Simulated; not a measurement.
# How phonons limit the conductivity of LuAl₂

LuAl₂, cubic, space group Fd3̄m (No. 227), with a = 7.673 Å. Computed with PBEsol: phonons by linear response on 3 × 3 × 3 wavevectors and couplings interpolated to a 12 × 12 × 12 mesh, at the computed lattice constants.

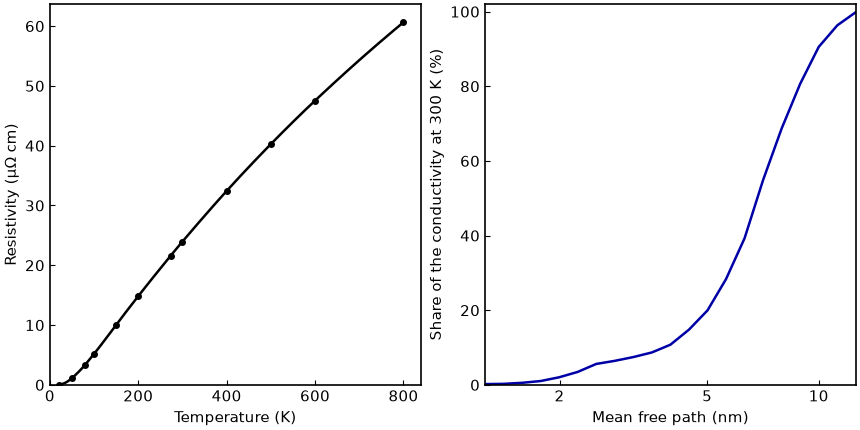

At 300 K scattering by phonons gives 24.0 μΩ cm. Above room temperature the resistivity rises as T to the power 0.95, almost in proportion to T. Between 20 and 50 K the resistivity rises as T to the power 3.9: fewer phonons are excited, and those that are scatter electrons through small angles. At 300 K electrons with mean free paths under 6.8 nm carry half of the current; wires thinner than that conduct clearly worse than the bulk. Impurities, defects and surfaces, which add to the resistivity of a real sample, are left out.

Whether LuAl₂ takes this structure at room conditions isn't tested here.

The run (DFPT phonons and electron-phonon coupling, PBEsol, LuAl2, 6 atoms, k-mesh 9×9×9, cutoff 420 eV, q-mesh 3×3×3, dense mesh 12×12×12) took 59 s on 1 × NVIDIA GB200 with 16 threads of Arm Neoverse V2, shared host.
